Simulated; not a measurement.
# Electron bands of ZnCu

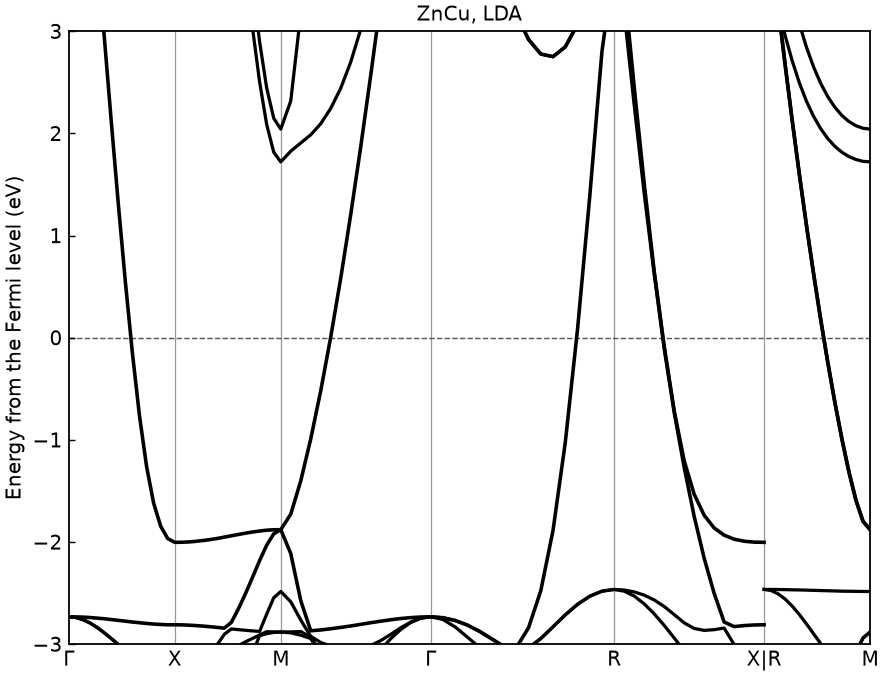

ZnCu in the cubic space group Pm3̄m, a = 2.945 Å. These bands were computed with LDA (a plane-wave cutoff of 300 eV and 14 × 14 × 14 k-points). Zero is the Fermi level.

Two bands cross the Fermi level on these lines, so there is no gap. The lowest of them runs from −3.03 eV between Γ and R (about 47 % of the way from Γ) to 3.67 eV at R. Another, higher up, runs from −2.00 eV at X to 6.13 eV at Γ.

Measured cost: 29 s on 2 threads of Arm Neoverse V1, shared host (SCF, bands and DOS, LDA, ZnCu, 2 atoms, k-mesh 14×14×14, cutoff 300 eV, dense mesh 22×22×22).
